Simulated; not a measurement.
Run report: CsPdBr₃, single-point calculation

The run: single-point calculation of CsPdBr₃ (5 atoms in the cell). Method and program: DFT, r2SCAN, plane waves, PAW, no spin polarisation.

The structure derives from a Materials Project entry. The geometry comes from this level: r2SCAN. Figures and captions count atoms from 1; the log counts them from 0 in places.

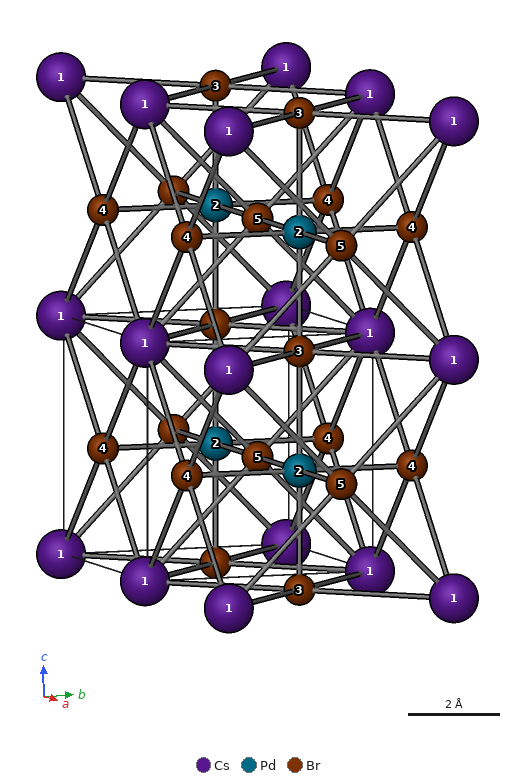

The structure (ball-and-stick view of the cell of the calculation, repeated 2 × 1 × 2, seen slightly off an axis; atoms are numbered from 1 in the order of the input). An atom can appear more than once, as a periodic image.

**Input file**
```yaml
crystal:
  lattice:
    - [5.2821322689, -0.0009849106, -0.0004012606]
    - [0.0009259693, 5.2824186582, -0.0007587113]
    - [0.0003850081, 0.0007280314, 5.2825531663]
  atoms:
    - { symbol: Cs, position: [1.0019547154, 0.9880652409, 0.9999869262] }
    - { symbol: Pd, position: [0.5020384266, 0.4879407063, 0.5000120718] }
    - { symbol: Br, position: [0.5019963558, 0.488011217, 7.2371e-06] }
    - { symbol: Br, position: [0.5019878997, 0.9879634343, 0.4999946996] }
    - { symbol: Br, position: [0.0020236026, 0.4880134016, 0.5000000653] }
kpoints:
  mp_grid: { grid: [6, 6, 6] }
  band_path:
    path:
      - [0.0, 0.0, 0.0]
      - [0.4999999993, -0.4999999993, 0.0]
      - [1.5541e-06, 2.8993e-06, -0.5]
      - [0.4999688643, 0.5000244319, -0.5]
      - [0.4999864439, 1.35561e-05, 0.0]
      - [0.4999879979, 1.64554e-05, -0.5]
    npoints: 1
hamiltonian:
  xc: r2scan
scf:
  occupations: { method: fermi_dirac, width: 0.02 }
  n_extra_bands: 5
output:
  forces: true
  stress: true
  eigenvalues: true
  write_density: true
  write_potential: true
  elf: true
  volumetric_format: npy
```

Hardware: 4 threads of Intel Xeon (Granite Rapids), 32 GiB of memory available, shared host.

Launch command:
```bash
dft run input.yaml --threads 4 --pin off --max-ram 5529MiB --backend cpu --events-out ev --progress --plain --runs-dir out
```

**Log**
```
scf.n_extra_bands = 5 over 24 filled bands (N_el = 48.0): the run solves 29 bands
Engine: dft, x86_64-unknown-linux-gnu
Pseudopotentials: kind: paw
Pseudopotential: Cs, paw, valence charge 9, recommended cutoff 500 eV (meta_gga), Cs.paw
Pseudopotential: Pd, paw, valence charge 18, recommended cutoff 500 eV (meta_gga), Pd.paw
Pseudopotential: Br, paw, valence charge 7, recommended cutoff 500 eV (meta_gga), Br.paw
Functional definition: r2SCAN
  parameter k0 = 0.174
  parameter k1 = 0.065
  parameter a1 = 4.9479
  exchange = r2scan_x(k0 = k0, k1 = k1, a1 = a1)
  correlation = r2scan_c
Crystal: 5 atoms, lattice volume = 147.396 Å³
Basis set: ecut = 500 eV, 3743 PW (Γ), exchange–correlation on 160×160×160 points (64 copies of the dense FFT grid, shifted against one another)
Bands: 29, of which v1, the nominal top of the filled ones, is band 24 counted from 1 (23 counted from 0)
Symmetry: 1 space group operations
Space group: P1 (ITA 1), of the structure as read, at distance tolerance 5.3e-5 Å
k-points: 112 of 216 (time reversal used)
Non-local potential: Cs, projectors of the file, l = 0: 3, l = 1: 2, l = 2: 2, l = 3: 2
Non-local potential: Pd, projectors of the file, l = 0: 2, l = 1: 2, l = 2: 2, l = 3: 1
Non-local potential: Br, projectors of the file, l = 0: 2, l = 1: 2, l = 2: 2
PAW form: soft (Blöchl's): semilocal exchange-correlation on the pseudo side does not see the compensation charge
PAW frozen core: Cs, regenerated for the run's functional (the file was generated under x = pbe(κ = 0.804, μ = 0.2195149727645171), c = pbe(β = 0.06672455060314922))
PAW frozen core: Pd, regenerated for the run's functional (the file was generated under x = pbe(κ = 0.804, μ = 0.2195149727645171), c = pbe(β = 0.06672455060314922))
PAW frozen core: Br, regenerated for the run's functional (the file was generated under x = pbe(κ = 0.804, μ = 0.2195149727645171), c = pbe(β = 0.06672455060314922))
PAW one-centre angular grid: Cs, 302 points (default); XC on 160 Gauss nodes
PAW one-centre angular grid: Pd, 590 points (default); XC on 160 Gauss nodes
PAW one-centre angular grid: Br, 302 points (default); XC on 160 Gauss nodes
Initial density: superposition of atomic densities (neutral atoms: chi_scale 0, normalization atom), corrected by the library's trained network
Initial wavefunctions: pseudopotential atomic-orbital guess
Functional: x = r2scan, c = r2scan; τ floored in thin density (d = 2e-4 eV/Å³)
SCF iter   1: F=—  HF=-21055.723215 eV  |F-HF|=—  |Δ(HF+E_count)|=         —  Δρ=6.45e-3  dr2=4.37e-2  dr2_τ=3.93e-2  ethr=1.77e-3  ⟨swp⟩=9.0  Hψ=16869  notcnv=0
preconditioner: auto → LDOS  [insulator: Δε(μ)=0.366 eV  Ē_g=10.603 eV  σ=0.020 eV  W_gap=0.77  n_scr=26 (ndim 8)  ℏωp=18.9 eV  f_vac=0.019  D(μ)=3.39/eV (n_scr^D=18)  ε∞_Penn≈4.2  β→1.0]
SCF iter   2: F=—  HF=-21055.758147 eV  |F-HF|=—  |Δ(HF+E_count)|=   3.49e-2  Δρ=2.82e-3  dr2=1.45e-2  dr2_τ=5.05e-4  ethr=9.10e-5  ⟨swp⟩=3.1  Hψ=7217  notcnv=0  defer=62
SCF iter   3: F=—  HF=-21055.755423 eV  |F-HF|=—  |Δ(HF+E_count)|=   2.72e-3  Δρ=1.47e-3  dr2=4.65e-3  dr2_τ=1.15e-4  ethr=3.03e-5  ⟨swp⟩=3.1  Hψ=6226  notcnv=0  defer=62
SCF iter   4: F=—  HF=-21055.754804 eV  |F-HF|=—  |Δ(HF+E_count)|=   6.20e-4  Δρ=8.84e-4  dr2=1.49e-3  dr2_τ=2.13e-5  ethr=9.68e-6  ⟨swp⟩=1.1  Hψ=4081  notcnv=0  defer=62
SCF iter   5: F=—  HF=-21055.754565 eV  |F-HF|=—  |Δ(HF+E_count)|=   2.38e-4  Δρ=1.53e-4  dr2=3.37e-5  dr2_τ=3.31e-6  ethr=3.10e-6  ⟨swp⟩=2.3  Hψ=4638  notcnv=0  defer=62
SCF iter   6: F=—  HF=-21055.754565 eV  |F-HF|=—  |Δ(HF+E_count)|=   4.51e-7  Δρ=4.88e-5  dr2=4.18e-6  dr2_τ=3.81e-7  ethr=7.01e-8  ⟨swp⟩=2.1  Hψ=5488  notcnv=0  defer=62
SCF iter   7: F=—  HF=-21055.754565 eV  |F-HF|=—  |Δ(HF+E_count)|=   1.79e-8  Δρ=1.46e-5  dr2=5.07e-7  dr2_τ=3.89e-8  ethr=8.71e-9  ⟨swp⟩=2.0  Hψ=5094  notcnv=0  defer=62
SCF iter   8: F=-21055.754565 eV  HF=-21055.754565 eV  |F-HF|=9.76e-9  |Δ(HF+E_count)|=   6.37e-8  Δρ=3.18e-6  dr2=9.09e-9  dr2_τ=1.45e-9  ethr=2.08e-10  ⟨swp⟩=13.8  Hψ=27293  notcnv=0
SCF 1 converged in 8 iterations: F = -21055.754565 eV  dr2 = 9.09e-9
  greatest PAW one-centre occupation: 1.004 electrons in one spin orbital (limit 2), on the Pd atom at site 1 (counted from 0), in its partial waves of l = 0
NSCF: frozen V_eff on 6 k-points
SCF converged after 8 iterations
Free energy (F): -21055.754565 eV
Harris-Foulkes:  -21055.754565 eV  (|F-HF|=9.76e-9)
Internal energy: -21055.750258 eV  (E = F + TS)
E sigma→0 (E₀):  -21055.752411 eV
Entropy (-TS):   -0.004307 eV (-0.861 meV/atom)
Fermi energy:    5.119761 eV
--- Per-component energies (eV) ---
  E_band       = -461.984300
  E_kinetic    = 1058.045692
  E_local      = -4491.601872  (includes V_loc(G=0)·N_el)
  E_nonlocal   = 458.783545
  E_hartree    = 1792.213506
  E_xc         = -1074.149204
  E_vxc        = -711.604458  (∫ρ·V_xc dr)
  E_paw        = -15676.921919  (= ΣΔE_a)
  E_vpaw       = -400.341464  (= ΣTr[D̂ρ^β])
  E_aug_tail   = 0.000108  (compensation charges beyond the density's cutoff)
  E_vtau       = 40.305108  (kinetic-family band-sum trace: ∫τ·v_τ [+ j·A + Jᵃ·Aᵃ] dr)
  E_ewald      = -3121.243326
  E_core_change = -0.876789  (= ΣΔE_core)
  E_smearing   = -0.004307  (= −TS)
  E_closure    = -0.000000  (closes the sum)
  Σ components = -21055.754565   (vs F -21055.754565, Δ=0.00e0)
--- Forces (eV/Å), atoms counted from 1 ---
  atom   1  Cs     0.00033048    -0.00048343     0.00009083
  atom   2  Pd    -0.00057800     0.00086719    -0.00018811
  atom   3  Br     0.00001719    -0.00010143     0.00005708
  atom   4  Br     0.00009135    -0.00024868     0.00004383
  atom   5  Br     0.00016421    -0.00012264    -0.00000350
  max |Σ_I F_I| component: 8.90e-5 eV/Å
--- Stress (GPa, compression-positive) ---
       -0.142497       0.000189       0.000053
        0.000189      -0.144906       0.000099
        0.000053       0.000099      -0.145960
  P = ⅓ Tr σ = -0.1445 GPa (-1.445 kbar)
--- Band table (eV; the first three rows and the last of 112) ---
  k-point 0: bands = ["-81.0116", "-45.9213", "-45.9211", "-45.9211", "-15.3997", "-9.9348", "-9.2731", "-9.2729", "-1.9831", "-1.9831", "-1.9830", "1.6418", "1.6419", "1.6420", "3.1011", "3.1012", "3.1013", "3.5050", "3.5050", "3.5051", "3.5313", "3.5314", "4.0337", "4.0338", "4.0338", "8.5634", "10.4769", "10.4772", "10.5360"]
  k-point 1: bands = ["-81.0116", "-45.9213", "-45.9212", "-45.9211", "-15.3972", "-9.8989", "-9.2989", "-9.2713", "-1.9670", "-1.9669", "-1.9533", "1.2603", "1.6550", "1.6552", "2.8092", "2.8093", "3.1027", "3.2516", "3.4309", "3.5323", "3.6747", "3.6747", "4.1077", "4.1077", "4.4455", "9.0894", "10.7489", "10.8141", "10.9402"]
  k-point 2: bands = ["-81.0116", "-45.9213", "-45.9211", "-45.9211", "-15.3924", "-9.8168", "-9.3605", "-9.2678", "-1.9339", "-1.9339", "-1.8930", "0.6852", "1.6949", "1.6950", "2.4520", "2.4521", "2.9027", "3.1061", "3.2932", "3.5329", "3.7125", "3.7127", "4.3198", "4.3199", "4.8672", "10.4706", "11.4729", "11.6141", "11.9106"]
  k-point 111: bands = ["-81.0116", "-45.9213", "-45.9212", "-45.9211", "-15.3778", "-9.3948", "-9.3946", "-9.3945", "-2.1493", "-2.1493", "-2.1492", "-0.3322", "0.7254", "0.7260", "1.7369", "1.7371", "1.7374", "4.3470", "4.3471", "4.3472", "4.4183", "4.4184", "4.4184", "7.2305", "7.2313", "11.0727", "11.0728", "11.0729", "11.8784"]
```

**File bands.tsv**
```
# k_distance	band_0	band_1	band_2	band_3	band_4	band_5	band_6	band_7	band_8	band_9	band_10	band_11	band_12	band_13	band_14	band_15	band_16	band_17	band_18	band_19	band_20	band_21	band_22	band_23	band_24	band_25	band_26	band_27	band_28
# fermi_ev = 5.119761
# lock_threshold_ev = 1e-6
# [0, 0, 0] at k_distance = 0.000000
# [0.4999999993, -0.4999999993, 0] at k_distance = 0.841088
# [0.0000015541, 0.0000028993, -0.5] at k_distance = 1.871190
# [0.4999688643, 0.5000244319, -0.5] at k_distance = 2.712278
# [0.4999864439, 0.0000135561, 0] at k_distance = 3.553344
# [0.4999879979, 0.0000164554, -0.5] at k_distance = 4.148055
# levels_relative_to = fermi_ev
# free_energy_ev = -21055.754565
# largest_residual_norms_ev = 1.478e-3 3.733e-4 3.286e-4 3.668e-4 1.170e-3 1.677e-3 1.902e-3 1.551e-3 2.025e-3 1.854e-3 9.844e-4 1.157e-3 1.913e-3 1.790e-3 2.174e-3 2.397e-3 2.204e-3 2.799e-3 2.539e-3 2.350e-3 9.033e-4 2.353e-3 2.855e-3 2.780e-3 7.461e-4 1.181e-3 2.164e-3 2.183e-3 2.161e-3
0.000000	-86.131341	-51.041077	-51.040911	-51.040872	-20.519436	-15.054521	-14.392848	-14.392662	-7.102869	-7.102850	-7.102807	-3.477974	-3.477816	-3.477752	-2.018655	-2.018602	-2.018438	-1.614807	-1.614779	-1.614698	-1.588493	-1.588404	-1.086054	-1.086002	-1.085971	3.443647	5.357143	5.357427	5.416223
0.841088	-86.131340	-51.041071	-51.040904	-51.040855	-20.502549	-14.632600	-14.533363	-14.533117	-7.096597	-7.096584	-6.978591	-5.031637	-4.400116	-3.811013	-2.976570	-2.964565	-2.964192	-1.806111	-1.806093	-1.016517	-0.880865	-0.797878	-0.794019	-0.793826	2.101429	7.394311	7.661559	7.823188	7.823597
1.871190	-86.131344	-51.041080	-51.040913	-51.040880	-20.509690	-14.886497	-14.519784	-14.385727	-7.036749	-7.036705	-6.982595	-4.669166	-3.391934	-3.391838	-2.823641	-2.823546	-2.367269	-2.012068	-1.891507	-1.586554	-1.420901	-1.420760	-0.695848	-0.695790	-0.116342	6.552647	6.821854	7.014146	7.186405
2.712278	-86.131348	-51.041089	-51.040943	-51.040905	-20.497514	-14.514593	-14.514339	-14.514227	-7.269074	-7.269024	-7.269000	-5.452001	-4.394336	-4.393724	-3.382866	-3.382707	-3.382348	-0.772783	-0.772658	-0.772597	-0.701423	-0.701410	-0.701403	2.110770	2.111548	5.952955	5.953013	5.953129	6.758682
3.553344	-86.131344	-51.041085	-51.040913	-51.040875	-20.509684	-14.886207	-14.520147	-14.385563	-7.036733	-7.036712	-6.982607	-4.670205	-3.391628	-3.391590	-2.824133	-2.824102	-2.367072	-2.011846	-1.891560	-1.586482	-1.420930	-1.420865	-0.695551	-0.695538	-0.116294	6.553753	6.822209	7.014926	7.186251
4.148055	-86.131340	-51.041071	-51.040893	-51.040866	-20.502550	-14.632744	-14.533366	-14.533011	-7.096572	-7.096557	-6.978581	-5.031472	-4.399965	-3.810883	-2.976692	-2.964571	-2.964070	-1.806212	-1.806202	-1.016484	-0.880893	-0.797946	-0.794133	-0.793833	2.101232	7.394248	7.661402	7.823013	7.823615
```

**File rho_z.tsv**
```
# z_ang	rho[e/angstrom^3]
# format = dft-planar-average/11
# lattice	5.282132269	-0.000984911	-0.000401261
# lattice	0.000925969	5.282418658	-0.000758711
# lattice	0.000385008	0.000728031	5.282553166
# sites	5
# site	55	5.293757255	5.219115450	5.281332402
# site	46	2.652477700	2.577376653	2.640768699
# site	35	2.652063036	2.577385142	-0.000533461
# site	35	2.652673809	5.218706078	2.640297577
# site	35	0.011333326	2.578253121	2.640905855
0.000000	3.125397e-1
0.132064	3.112301e-1
0.264128	3.060893e-1
0.396191	2.932965e-1
0.528255	2.683195e-1
0.660319	2.306452e-1
0.792383	1.863992e-1
0.924447	1.449967e-1
1.056511	1.138892e-1
1.188574	9.639331e-2
1.320638	9.317975e-2
1.452702	1.046678e-1
1.584766	1.328302e-1
1.716830	1.814459e-1
1.848894	2.571915e-1
1.980957	3.690185e-1
2.113021	5.146604e-1
2.245085	6.680092e-1
2.377149	7.895938e-1
2.509213	8.566795e-1
2.641277	8.759282e-1
2.773340	8.567197e-1
2.905404	7.896819e-1
3.037468	6.681296e-1
3.169532	5.147735e-1
3.301596	3.690945e-1
3.433660	2.572298e-1
3.565723	1.814634e-1
3.697787	1.328400e-1
3.829851	1.046751e-1
3.961915	9.318780e-2
4.093979	9.640378e-2
4.226043	1.139027e-1
4.358106	1.450122e-1
4.490170	1.864138e-1
4.622234	2.306558e-1
4.754298	2.683248e-1
4.886362	2.932972e-1
5.018426	3.060876e-1
5.150489	3.112284e-1
```

**File v_z.tsv**
```
# z_ang	v_es[eV]	v_tot[eV]
# format = dft-planar-average/11
# xc	r2scan
# density_cutoff_ev	2000
# datasets	Cs=:simpson_from_first_knot:soft:shift=0	Pd=:simpson_from_first_knot:soft:shift=0	Br=:simpson_from_first_knot:soft:shift=0
# lattice	5.282132269	-0.000984911	-0.000401261
# lattice	0.000925969	5.282418658	-0.000758711
# lattice	0.000385008	0.000728031	5.282553166
# sites	5
# site	55	5.293757255	5.219115450	5.281332402
# site	46	2.652477700	2.577376653	2.640768699
# site	35	2.652063036	2.577385142	-0.000533461
# site	35	2.652673809	5.218706078	2.640297577
# site	35	0.011333326	2.578253121	2.640905855
0.000000	-1.444043e-1	-1.130720e1
0.132064	5.834648e-2	-1.097945e1
0.264128	6.679113e-1	-9.968650e0
0.396191	1.677441e0	-8.395706e0
0.528255	3.043881e0	-6.408209e0
0.660319	4.621688e0	-4.194537e0
0.792383	6.159957e0	-1.980193e0
0.924447	7.415011e0	-6.408236e-2
1.056511	8.304953e0	1.279154e0
1.188574	8.847032e0	2.001360e0
1.320638	9.056746e0	2.176385e0
1.452702	8.958172e0	1.790873e0
1.584766	8.554276e0	8.957597e-1
1.716830	7.703550e0	-7.181520e-1
1.848894	6.011373e0	-3.374802e0
1.980957	3.428527e0	-6.961868e0
2.113021	4.246087e-1	-1.096244e1
2.245085	-2.432040e0	-1.471985e1
2.377149	-4.745577e0	-1.784879e1
2.509213	-6.262538e0	-1.992637e1
2.641277	-6.794680e0	-2.065799e1
2.773340	-6.262789e0	-1.992659e1
2.905404	-4.745965e0	-1.784917e1
3.037468	-2.432447e0	-1.472036e1
3.169532	4.242093e-1	-1.096310e1
3.301596	3.428089e0	-6.962635e0
3.433660	6.010887e0	-3.375593e0
3.565723	7.703102e0	-7.187911e-1
3.697787	8.553908e0	8.952646e-1
3.829851	8.957824e0	1.790298e0
3.961915	9.056380e0	2.175770e0
4.093979	8.846595e0	2.000674e0
4.226043	8.304379e0	1.278349e0
4.358106	7.414436e0	-6.489019e-2
4.490170	6.159617e0	-1.980750e0
4.622234	4.621644e0	-4.194756e0
4.754298	3.044016e0	-6.408211e0
4.886362	1.677614e0	-8.395563e0
5.018426	6.680448e-1	-9.968482e0
5.150489	5.841491e-2	-1.097935e1
```

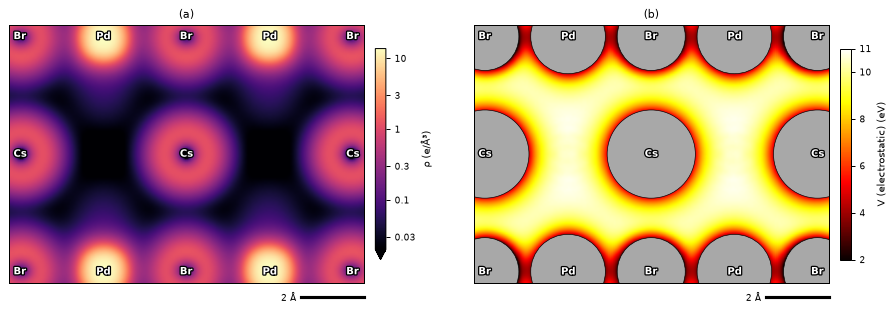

(a) valence electron density; (b) electrostatic potential (local pseudopotential plus Hartree) felt by an electron on the (101̄) plane of the conventional cell. Grey discs, where drawn, cover atomic cores. Atoms in the plane: Cs, Pd and Br. Pd–Br (2.64 Å): ρ at the midpoint is about 0.36 e/Å³. Cs–Br (3.74 Å): ρ is about 0.06 e/Å³ halfway. Away from the nuclei the density in this plane falls to 0.01 e/Å³ at its lowest. Outside the cores the potential energy rises away from the atoms and is highest about 2.1 Å from the nearest atoms; outside the discs it spans about 8 eV, and its zero is arbitrary. Core electrons are frozen (PAW), so the fields are smoothed inside the atomic spheres.

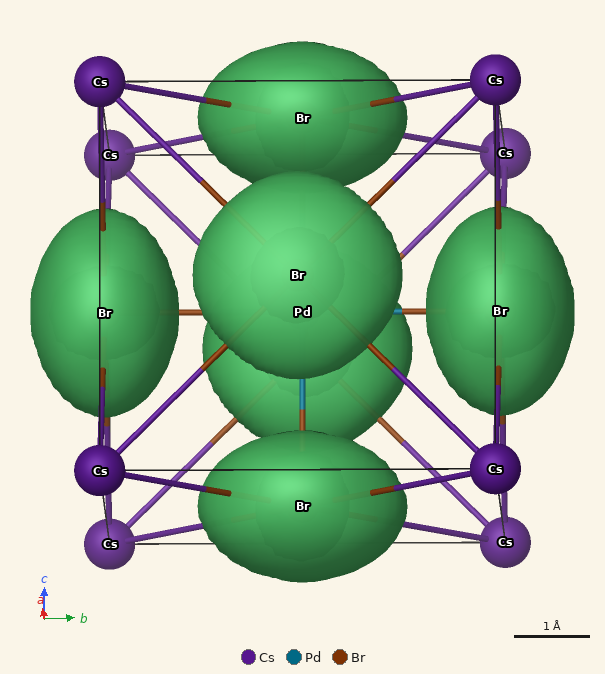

Isosurface of the electron localisation function at 0.75 (green), seen at an oblique angle. Only the valence region is drawn (cores and ρ < 0.01 e/Å³ removed). Sticks mark near contacts. The outline is the cell set on symmetry axes. Values along the shortest contacts: Pd–Br (2.64 Å): the ELF peaks at about 0.80 in the valence shell of Br, 0.8 Å from its nucleus, and drops to about 0.15 between the two atoms.

**Summary**

- outcome: converged
- space group (tolerance 0.01 Å): Pm-3m (221)
- electrons treated: 48
- free energy: −21055.7546 eV
- Fermi energy: 5.120 eV
- band gap: none (metallic)
- pressure: −0.14 GPa
- largest force (length of the vector): 0.001 eV/Å
- wall time: 19 s (CPU time 71 s)
- peak memory: 1 GiB
